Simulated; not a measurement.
# ZnF₂ and CdF₂ side by side

ZnF₂ and CdF₂ in single layers of one structure, both from a PBE calculation by the program. They differ in one element alone, Zn and Cd, which stand in one column of the periodic table. Each panel has its zero at its own valence-band top.

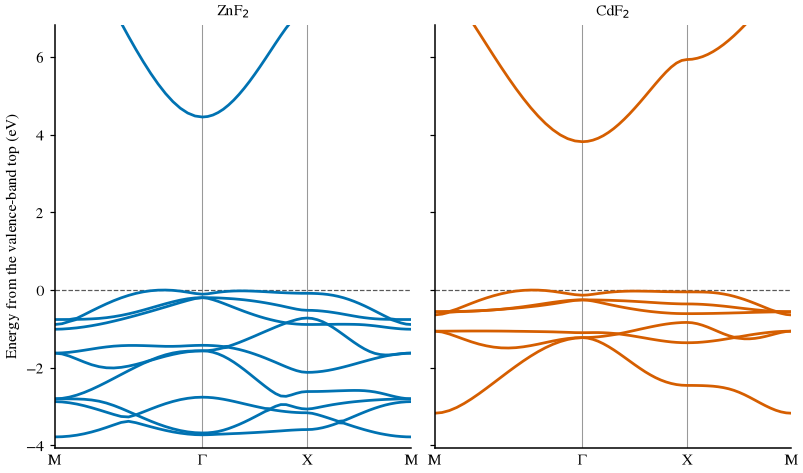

```
compound  a (Å)  gap on the path (eV)      kind                                     valence top  conduction bottom
    ZnF₂   3.41                  4.46  indirect  between Γ and M (about 25 % of the way from Γ)                  Γ
    CdF₂   3.86                  3.82  indirect  between Γ and M (about 35 % of the way from Γ)                  Γ
```

From ZnF₂ to CdF₂ the gap falls, from 4.46 to 3.82 eV. Both gaps are indirect on this path. Spin–orbit coupling is left out, which matters most for the heaviest of them.

Run times and hardware (SCF and bands, PBE, 3 atoms, k-mesh 7×7×1, cutoff 420 eV), on shared hosts:

| formula | hardware | wall time |
| --- | --- | --- |
| ZnF2 | 4 threads of AMD EPYC 7B13 (Zen 3) | 2.5 s |
| CdF2 | 4 threads of AMD EPYC 9R45 (Zen 5) | 1.8 s |
